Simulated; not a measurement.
**GaAs under biaxial strain, [111] free**

How do the gap, the valleys and the masses of GaAs change in a film strained to its substrate, grown along [111]? The cell was relaxed beforehand at this level; its volume lies 0.6 % over that of the starting entry.

Program: an electronic-structure code. Level of theory: DFT r2SCAN, spin-orbit coupling, plane waves, PAW; PAW set soft_1. Results are calculated unless marked as measured.

**1. Set-up**

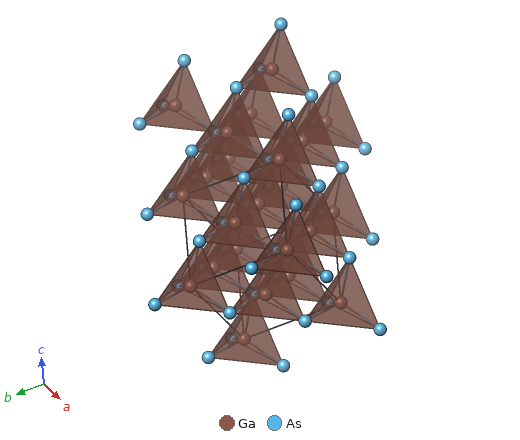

Start, viewed from a free direction; gallium brown, arsenic blue. 1×1×2 cells are drawn. This picture shows the conventional cell, with its axes. Some periodic images of atoms are drawn too.

**2. Tight relaxation**

The runs that follow take small differences, which need a base closer to rest than an ordinary relaxation gives.

Input file input.yaml:

```yaml
crystal:
  lattice:
    - [0.0, 2.8324762587, 2.8324762587]
    - [2.8324762587, 0.0, 2.8324762587]
    - [2.8324762587, 2.8324762587, 0.0]
  atoms:
    - { symbol: Ga, position: [0.0, 0.0, 0.0] }
    - { symbol: As, position: [0.75, 0.75, 0.75] }
kpoints:
  mp_grid: { grid: [6, 6, 6] }
hamiltonian:
  xc: r2scan
  pseudopotentials: { kind: paw_fr, paw: { folder: soft_1 } }
scf:
  occupations: { method: fixed }
output:
  forces: true
  stress: true
  eigenvalues: true
magnetization:
  noncollinear: true
  spin_orbit: true
relax:
  adjacent_minimum: "off"
  f_tol: 0.001
  max_steps: 60
  cell: { stress_tol: 0.01 }
```

Run with:

```
dft run input.yaml --threads 4 --pin off --max-ram 9216MiB --backend cpu --events-out ev --progress --plain --runs-dir out
```

Numbers of over 12 decimals in the logs are rounded to 6 here.

Output:

```text
Engine: dft, x86_64-unknown-linux-gnu
Pseudopotentials: kind: paw_fr
Pseudopotential: Ga, paw, valence charge 13, recommended cutoff 500 eV (meta_gga), soft_1/Ga.paw
Pseudopotential: As, paw, valence charge 15, recommended cutoff 500 eV (meta_gga), soft_1/As.paw
Functional definition: r2SCAN
  parameter k0 = 0.174
  parameter k1 = 0.065
  parameter a1 = 4.9479
[...]
F+E_penalty+E_count = -8650.27554974 eV   max|allowed force component| = 4.626e-18 eV/Å   (the final SCF, on the basis selected at the relaxed cell)
  cell:  # Å, volume = 45.4495 Å³
    - [0.0, 2.8324762587, 2.8324762587]
    - [2.8324762587, 0.0, 2.8324762587]
    - [2.8324762587, 2.8324762587, 0.0]
  atoms:
    - { symbol: Ga, position: [0.0, 0.0, 0.0] }
    - { symbol: As, position: [0.75, 0.75, 0.75] }
[key lines of the parts left out:]
SCF converged after 7 iterations
Magnetization: |M| = 0.0000 μB,  M = (+0.0000, +0.0000, +0.0000) μB
Free energy (F): -8650.275550 eV
Fermi energy:    7.709442 eV
P = ⅓ Tr σ = 0.0018 GPa (0.018 kbar)
```

It took 46 s on 4 threads of Intel Xeon at 2.50GHz (Skylake/Cascade Lake), shared host; peak memory 0.73 GiB.

Little changed from the start: no atom moved by 0.005 Å and no cell edge by 0.1 %.

This step gave:

| Quantity | Value |
| --- | --- |
| free energy | -8650.2755 eV |
| pressure | 0.001844 GPa |
| energy per atom | -4325.1378 eV |
| volume per atom | 22.72 Å³/atom |
| VBM k | 0, 0, 0 |
| CBM k | 0, 0, 0 |
| gap on the ground-state mesh | 0.8659 eV |
| direct gap on the ground-state mesh | 0.8659 eV |

**3. Cell, strain +0 %**

A single point: the atoms stay put, and the electrons are solved self-consistently.

The unstrained member of the series.

input.yaml, as its differences from that of step 2:

```diff
@@ -14,3 +14,3 @@
 scf:
-  occupations: { method: fixed }
+  occupations: { method: gaussian, width: 0.02 }
 output:
@@ -22,6 +22 @@
   spin_orbit: true
-relax:
-  adjacent_minimum: "off"
-  f_tol: 0.001
-  max_steps: 60
-  cell: { stress_tol: 0.01 }
```

Output:

```text
[...]
Crystal: 2 atoms, lattice volume = 45.449 Å³
Basis set: ecut = 500 eV, 1139 PW (Γ), exchange–correlation on 120×120×120 points (64 copies of the dense FFT grid, shifted against one another)
Bands: 36, of which v1, the nominal top of the filled ones, is band 28 counted from 1 (27 counted from 0)
[...]
k-point 0: bands = [... 24 lower, 7.7096, 7.7096, 7.7096, 7.7096, 8.5754, 8.5754, 11.5277, 11.5277, ... 4 higher]
  k-point 1: bands = [... 24 lower, 7.1090, 7.1090, 7.3153, 7.3186, 9.6038, 9.6038, 12.1519, 12.1519, ... 4 higher]
  k-point 2: bands = [... 24 lower, 6.5469, 6.5469, 6.7480, 6.7507, 9.1801, 9.1801, 12.6050, 12.6050, ... 4 higher]
  k-point 15: bands = [... 24 lower, 4.1203, 4.2279, 4.3253, 4.3590, 11.1967, 11.2340, 11.3607, 11.4423, ... 4 higher]
[key lines of the parts left out:]
SCF converged after 7 iterations
Magnetization: |M| = 0.0000 μB,  M = (+0.0000, +0.0000, +0.0000) μB
Free energy (F): -8650.275550 eV
Fermi energy:    8.142629 eV
P = ⅓ Tr σ = 0.0021 GPa (0.021 kbar)
```

The job ended after 23 s (4 threads; peak memory 0.7 GiB).

The pressure is 0.00 GPa.

The run ends at a pressure of 0.00 GPa.

**4. Band edges, strain +0 %**

Central differences along 13 directions give the curvature at each extremum. Two step lengths are used, which the caption names.

input.yaml, the sections that differ from step 3:

```yaml
scf:
  occupations: { method: gaussian, width: 0.01 }
  n_extra_bands: 16
output:
  eigenvalues: true
  eigenstates:
    kpoints:
      - [0.0, 0.0, 0.0]
      - [0.0, 0.003606421, 0.003606421]
      - [0.003606421, 0.0, 0.003606421]
      - [0.003606421, 0.003606421, 0.0]
      - [0.002550125, 0.002550125, 0.005100249]
      - [-0.002550125, 0.002550125, 0.0]
      - [0.002550125, 0.005100249, 0.002550125]
      - [-0.002550125, 0.0, 0.002550125]
      [... 204 more points cut here ...]
checkpoint:
  read: start.run
  write: ck
  compress: false
  write_wavefunctions: false
  write_every: 100000
# crystal, kpoints, hamiltonian, magnetization: as in step 3
```

Output:

```text
[...]
Crystal: 2 atoms, lattice volume = 45.449 Å³
Basis set: ecut = 500 eV, 1139 PW (Γ), exchange–correlation on 120×120×120 points (64 copies of the dense FFT grid, shifted against one another)
Bands: 44, of which v1, the nominal top of the filled ones, is band 28 counted from 1 (27 counted from 0)
Symmetry: 24 space group operations + 24 with time reversal
[...]
k-point 0: bands = [... 24 lower, 7.7095, 7.7095, 7.7095, 7.7095, 8.5753, 8.5753, 11.5278, 11.5278, ... 12 higher]
  k-point 1: bands = [... 24 lower, 7.1089, 7.1089, 7.3151, 7.3185, 9.6038, 9.6038, 12.1519, 12.1519, ... 12 higher]
  k-point 2: bands = [... 24 lower, 6.5468, 6.5468, 6.7479, 6.7506, 9.1801, 9.1801, 12.6050, 12.6050, ... 12 higher]
  k-point 15: bands = [... 24 lower, 4.1202, 4.2279, 4.3252, 4.3590, 11.1967, 11.2340, 11.3607, 11.4423, ... 12 higher]
[key lines of the parts left out:]
SCF converged after 3 iterations
Magnetization: |M| = 0.0000 μB,  M = (+0.0000, +0.0000, +0.0000) μB
Free energy (F): -8650.275550 eV
Fermi energy:    8.142439 eV
```

Wall time 66 s (4 threads); peak memory 0.93 GiB; 3.2 min of CPU time.

Principal masses from central differences at 0.008 and 0.03 1/Å; none where several bands meet, where no mass tensor could be fitted or where the gap at the point is too small for a parabola. Band extrema:

| band | point | k1 | k2 | k3 | valleys in the zone | degeneracy | E - E_VBM (eV) | direct gap there (eV) | m1 (m_e) | m2 (m_e) | m3 (m_e) | DOS mass of one valley (m_e) | conductivity mass (m_e) | non-parabolicity (1/eV) |
| --- | --- | --- | --- | --- | --- | --- | --- | --- | --- | --- | --- | --- | --- | --- |
| conduction | Γ | 0 | 0 | 0 | 1 | 2 | 0.8659 | 0.8659 | 0.0501 | 0.0501 | 0.0501 | 0.0501 | 0.0501 | 1.2 |
| conduction | L | 0 | 0 | -0.5 | 4 | 2 | 1.251 | 2.435 | 0.109 | 0.109 | 1.71 | 0.274 | 0.159 | 0.32 |
| conduction | Γ-X | 0 | 0.4245 | 0.4245 | 6 | 2 | 1.605 | 4.329 | 0.215 | 0.215 | 1.02 | 0.361 | 0.292 | - |
| valence | Γ | 0 | 0 | 0 | 1 | 4 | 0 | 0.8659 | - | - | - | - | - | - |

The gap is 0.866 eV.

**5. Cell, strain -0.5 %**

The strain in the plane is imposed. The free axis is adjusted in a few runs until its stress vanishes, with the ions relaxed where symmetry leaves them free; the last run is shown.

The cell differs from the one that the last finished run ended in (α 60.0 → 59.7°, β 60.0 → 59.7°, γ 60.0 → 59.7°; other edges change by under 0.2 %).

input.yaml, the sections that differ from step 4:

```yaml
crystal:
  lattice:
    - [0.0134310897, 2.8317449671, 2.8317449671]
    - [2.8317449671, 0.0134310897, 2.8317449671]
    - [2.8317449671, 2.8317449671, 0.0134310897]
  atoms:
    - { symbol: Ga, position: [0.0, 0.0, 0.0] }
    - { symbol: As, position: [0.75, 0.75, 0.75] }
scf:
  occupations: { method: gaussian, width: 0.02 }
output:
  forces: true
  stress: true
  eigenvalues: true
relax:
  adjacent_minimum: "off"
  f_tol: 0.001
  max_steps: 60
# kpoints, hamiltonian, magnetization: as in step 4
# checkpoint: removed
```

Output:

```text
[...]
k-point 31: bands = [... 24 lower, 6.4525, 6.4525, 6.6548, 6.6548, 9.1633, 9.1633, 12.6985, 12.6985, ... 4 higher]
--- Relaxed structure (4 steps of the walk, 4 accepted, 0 SCFs on fresh bases) ---
  F+E_penalty+E_count = -8650.27433081 eV   max|allowed force component| = 1.431e-4 eV/Å
  atoms:
    - { symbol: Ga, position: [-0.000307594, -0.000307594, -0.000307594] }
    - { symbol: As, position: [0.750308, 0.750308, 0.750308] }
[key lines of the parts left out:]
SCF converged after 2 iterations
Magnetization: |M| = 0.0000 μB,  M = (+0.0000, +0.0000, +0.0000) μB
Free energy (F): -8650.274331 eV
Fermi energy:    8.288854 eV
P = ⅓ Tr σ = 0.5902 GPa (5.902 kbar)
```

Wall time 75 s (4 threads); peak memory 0.77 GiB.

Hardly anything moved in the relaxation; the energy changed by under 0.2 meV an atom.

With a free strain of +0.21 %, built into this cell, the stress on the free axis is gone.

**6. Band edges, strain -0.5 %**

Input file input.yaml:

```yaml
crystal:
  lattice:
    - [0.0134310897, 2.8317449671, 2.8317449671]
    - [2.8317449671, 0.0134310897, 2.8317449671]
    - [2.8317449671, 2.8317449671, 0.0134310897]
  atoms:
    - { symbol: Ga, position: [-0.0003075945, -0.0003075945, -0.0003075945] }
    - { symbol: As, position: [0.7503075945, 0.7503075945, 0.7503075945] }
kpoints:
  mp_grid: { grid: [6, 6, 6] }
hamiltonian:
  xc: r2scan
  pseudopotentials: { kind: paw_fr, paw: { folder: soft_1 } }
scf:
  occupations: { method: gaussian, width: 0.01 }
  n_extra_bands: 16
output:
  eigenvalues: true
  eigenstates:
    kpoints:
      - [0.0, 0.0, 0.0]
      - [1.7101e-05, 0.00360549, 0.00360549]
      - [0.00360549, 1.7101e-05, 0.00360549]
      - [0.00360549, 0.00360549, 1.7101e-05]
      - [0.002561558, 0.002561558, 0.005098932]
      - [-0.002537374, 0.002537374, 0.0]
      - [0.002561558, 0.005098932, 0.002561558]
      - [-0.002537374, 0.0, 0.002537374]
      [... 204 more points cut here ...]
magnetization:
  noncollinear: true
  spin_orbit: true
checkpoint:
  read: start.run
  write: ck
  compress: false
  write_wavefunctions: false
  write_every: 100000
```

Output:

```text
[...]
Crystal: 2 atoms, lattice volume = 45.091 Å³
Basis set: ecut = 500 eV, 1139 PW (Γ), exchange–correlation on 120×120×120 points (64 copies of the dense FFT grid, shifted against one another)
Bands: 44, of which v1, the nominal top of the filled ones, is band 28 counted from 1 (27 counted from 0)
Symmetry: 6 space group operations + 6 with time reversal
[...]
k-point 0: bands = [... 24 lower, 7.7984, 7.7984, 7.8346, 7.8346, 8.7431, 8.7431, 11.6287, 11.6287, ... 12 higher]
  k-point 1: bands = [... 24 lower, 7.1977, 7.2003, 7.4101, 7.4132, 9.7283, 9.7293, 12.2499, 12.2532, ... 12 higher]
  k-point 2: bands = [... 24 lower, 6.6292, 6.6301, 6.8338, 6.8365, 9.2888, 9.2893, 12.7058, 12.7061, ... 12 higher]
  k-point 31: bands = [... 24 lower, 6.4525, 6.4525, 6.6548, 6.6548, 9.1633, 9.1633, 12.6985, 12.6985, ... 12 higher]
[key lines of the parts left out:]
SCF converged after 3 iterations
Magnetization: |M| = 0.0000 μB,  M = (+0.0000, +0.0000, +0.0000) μB
Free energy (F): -8650.274331 eV
Fermi energy:    8.288852 eV
```

The job ended after 81 s (4 threads; peak memory 0.93 GiB).

Principal masses from central differences at 0.008 and 0.03 1/Å; none where several bands meet, where no mass tensor could be fitted or where the gap at the point is too small for a parabola; none for the valence maximum, since another band lies close below it and the curvature changes within a few kT or between the two step lengths. Band extrema:

| band | point | k1 | k2 | k3 | valleys in the zone | degeneracy | E - E_VBM (eV) | direct gap there (eV) | m1 (m_e) | m2 (m_e) | m3 (m_e) | DOS mass of one valley (m_e) | conductivity mass (m_e) | non-parabolicity (1/eV) |
| --- | --- | --- | --- | --- | --- | --- | --- | --- | --- | --- | --- | --- | --- | --- |
| conduction | Γ | 0 | 0 | 0 | 1 | 2 | 0.9085 | 0.9085 | 0.0522 | 0.0536 | 0.0536 | 0.0531 | 0.0531 | 1.1 |
| conduction | L | 0 | 0.5 | 0 | 3 | 2 | 1.231 | 2.458 | 0.109 | 0.11 | 1.7 | 0.273 | 0.159 | 0.39 |
| conduction | L | 0.5 | 0.5 | 0.5 | 1 | 2 | 1.329 | 2.509 | 0.11 | 0.11 | 1.73 | 0.276 | 0.16 | 0.39 |
| valence | Γ | 0 | 0 | 0 | 1 | 2 | 0 | 0.9085 | - | - | - | - | - | - |

The gap is 0.908 eV, +43 meV against the first member of the series.

**7. Cell, strain +0.5 %**

The cell differs from the one that the last finished run ended in (α 59.7 → 60.3°, β 59.7 → 60.3°, γ 59.7 → 60.3°; other edges change by under 0.2 %).

input.yaml, the sections that differ from step 6:

```yaml
crystal:
  lattice:
    - [-0.0134310897, 2.8332075503, 2.8332075503]
    - [2.8332075503, -0.0134310897, 2.8332075503]
    - [2.8332075503, 2.8332075503, -0.0134310897]
  atoms:
    - { symbol: Ga, position: [0.0, 0.0, 0.0] }
    - { symbol: As, position: [0.75, 0.75, 0.75] }
scf:
  occupations: { method: gaussian, width: 0.02 }
output:
  forces: true
  stress: true
  eigenvalues: true
relax:
  adjacent_minimum: "off"
  f_tol: 0.001
  max_steps: 60
# kpoints, hamiltonian, magnetization: as in step 6
# checkpoint: removed
```

Output:

```text
[...]
Crystal: 2 atoms, lattice volume = 45.808 Å³
Basis set: ecut = 500 eV, 1181 PW (Γ), exchange–correlation on 120×120×120 points (64 copies of the dense FFT grid, shifted against one another)
Bands: 36, of which v1, the nominal top of the filled ones, is band 28 counted from 1 (27 counted from 0)
[...]
k-point 31: bands = [... 24 lower, 6.1981, 6.1981, 6.3976, 6.3976, 8.7609, 8.7609, 12.4144, 12.4144, ... 4 higher]
--- Relaxed structure (4 steps of the walk, 4 accepted, 0 SCFs on fresh bases) ---
  F+E_penalty+E_count = -8650.27436007 eV   max|allowed force component| = 1.809e-4 eV/Å
  atoms:
    - { symbol: Ga, position: [0.000299111, 0.000299111, 0.000299111] }
    - { symbol: As, position: [0.749701, 0.749701, 0.749701] }
[key lines of the parts left out:]
SCF converged after 2 iterations
Magnetization: |M| = 0.0000 μB,  M = (+0.0000, +0.0000, +0.0000) μB
Free energy (F): -8650.274360 eV
Fermi energy:    8.015473 eV
P = ⅓ Tr σ = -0.5589 GPa (-5.589 kbar)
```

Run time: 1.8 min. Hardware: 4 threads; peak memory 0.78 GiB; 3.2 min of CPU time.

No atom moved by 0.005 Å in the relaxation.

With a free strain of -0.21 %, built into this cell, the stress on the free axis is gone.

**8. Band edges, strain +0.5 %**

Input file input.yaml:

```yaml
crystal:
  lattice:
    - [-0.0134310897, 2.8332075503, 2.8332075503]
    - [2.8332075503, -0.0134310897, 2.8332075503]
    - [2.8332075503, 2.8332075503, -0.0134310897]
  atoms:
    - { symbol: Ga, position: [0.0002991108, 0.0002991108, 0.0002991108] }
    - { symbol: As, position: [0.7497008892, 0.7497008892, 0.7497008892] }
kpoints:
  mp_grid: { grid: [6, 6, 6] }
hamiltonian:
  xc: r2scan
  pseudopotentials: { kind: paw_fr, paw: { folder: soft_1 } }
scf:
  occupations: { method: gaussian, width: 0.01 }
  n_extra_bands: 16
output:
  eigenvalues: true
  eigenstates:
    kpoints:
      - [0.0, 0.0, 0.0]
      - [-1.7101e-05, 0.003607352, 0.003607352]
      - [0.003607352, -1.7101e-05, 0.003607352]
      - [0.003607352, 0.003607352, -1.7101e-05]
      - [0.002538691, 0.002538691, 0.005101566]
      - [-0.002562875, 0.002562875, 0.0]
      - [0.002538691, 0.005101566, 0.002538691]
      - [-0.002562875, 0.0, 0.002562875]
      [... 204 more points cut here ...]
magnetization:
  noncollinear: true
  spin_orbit: true
checkpoint:
  read: start.run
  write: ck
  compress: false
  write_wavefunctions: false
  write_every: 100000
```

Output:

```text
[...]
Crystal: 2 atoms, lattice volume = 45.808 Å³
Basis set: ecut = 500 eV, 1181 PW (Γ), exchange–correlation on 120×120×120 points (64 copies of the dense FFT grid, shifted against one another)
Bands: 44, of which v1, the nominal top of the filled ones, is band 28 counted from 1 (27 counted from 0)
Symmetry: 6 space group operations + 6 with time reversal
[...]
k-point 0: bands = [... 24 lower, 7.5874, 7.5874, 7.6242, 7.6242, 8.4068, 8.4068, 11.4159, 11.4159, ... 12 higher]
  k-point 1: bands = [... 24 lower, 7.0148, 7.0169, 7.2258, 7.2288, 9.4771, 9.4782, 12.0381, 12.0402, ... 12 higher]
  k-point 2: bands = [... 24 lower, 6.4625, 6.4632, 6.6659, 6.6685, 9.0716, 9.0722, 12.4995, 12.4997, ... 12 higher]
  k-point 31: bands = [... 24 lower, 6.1981, 6.1981, 6.3976, 6.3976, 8.7609, 8.7609, 12.4144, 12.4144, ... 12 higher]
[key lines of the parts left out:]
SCF converged after 3 iterations
Magnetization: |M| = 0.0000 μB,  M = (+0.0000, +0.0000, +0.0000) μB
Free energy (F): -8650.274360 eV
Fermi energy:    8.015471 eV
```

The job ended after 76 s (4 threads; peak memory 0.94 GiB; 3.8 min of CPU time).

Principal masses from central differences at 0.008 and 0.03 1/Å; none where several bands meet, where no mass tensor could be fitted or where the gap at the point is too small for a parabola; none for the valence maximum, since another band lies close below it and the curvature changes within a few kT or between the two step lengths. Band extrema:

| band | point | k1 | k2 | k3 | valleys in the zone | degeneracy | E - E_VBM (eV) | direct gap there (eV) | m1 (m_e) | m2 (m_e) | m3 (m_e) | DOS mass of one valley (m_e) | conductivity mass (m_e) | non-parabolicity (1/eV) |
| --- | --- | --- | --- | --- | --- | --- | --- | --- | --- | --- | --- | --- | --- | --- |
| conduction | Γ | 0 | 0 | 0 | 1 | 2 | 0.7826 | 0.7826 | 0.0469 | 0.0469 | 0.0477 | 0.0472 | 0.0472 | 1.2 |
| conduction | L | 0 | 0.5 | 0 | 3 | 2 | 1.231 | 2.41 | 0.108 | 0.11 | 1.71 | 0.273 | 0.158 | 0.4 |
| conduction | L | 0.5 | 0.5 | 0.5 | 1 | 2 | 1.137 | 2.363 | 0.108 | 0.108 | 1.68 | 0.27 | 0.157 | 0.41 |
| valence | Γ | 0 | 0 | 0 | 1 | 2 | 0 | 0.7826 | - | - | - | - | - | - |

The gap is 0.783 eV, -83 meV against the first member of the series.

(Part 1 of 3 ends here.)

[Launcher and loader lines and one remark on files are left out of these logs.]

[Logs are printed without paths, hosts, clocks, repeated set-up lines and the standing remarks that a program may print on its own settings, such as how far it seeks lower states.]

[Hosts, paths, dates, database ids (printed as entryN), source tags and the programs' standing remarks are cut or masked in the printed files.]
